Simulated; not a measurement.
# Al: vibrational heat capacity

Aluminum (Al) in the cubic space group Fm3̄m, a = 4.040 Å. The phonons behind the curve were computed with PBE by density-functional perturbation theory on 4 × 4 × 4 wavevectors (a plane-wave cutoff of 420 eV and 24 × 24 × 24 k-points), at the computed lattice constants.

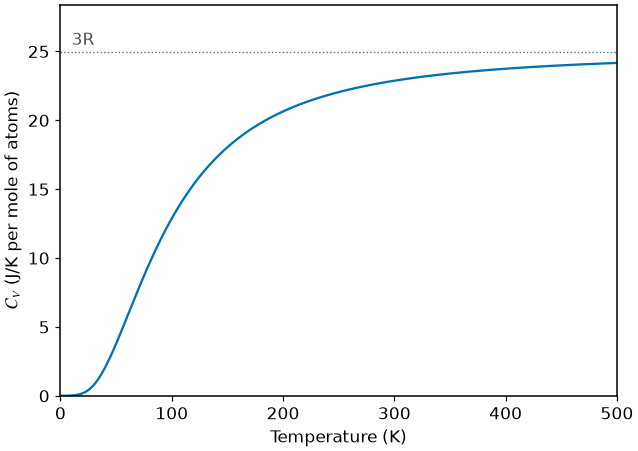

At 300 K the heat capacity is 22.9 J/K per mole of atoms, 92 % of the classical 3R = 24.9. Half of 3R is reached at 97 K and 90 % at 271 K. The highest phonon frequency is 319 cm⁻¹, which corresponds to 459 K: far below that temperature the stiffest modes are hardly excited. The calculation is harmonic and at constant volume, so a measured heat capacity at constant pressure lies somewhat higher at high temperature.

Measured cost: 68 s on 4 threads of Arm Neoverse V2, shared host (DFPT phonons, PBE, Al, 1 atom, k-mesh 24×24×24, cutoff 420 eV, q-mesh 4×4×4).
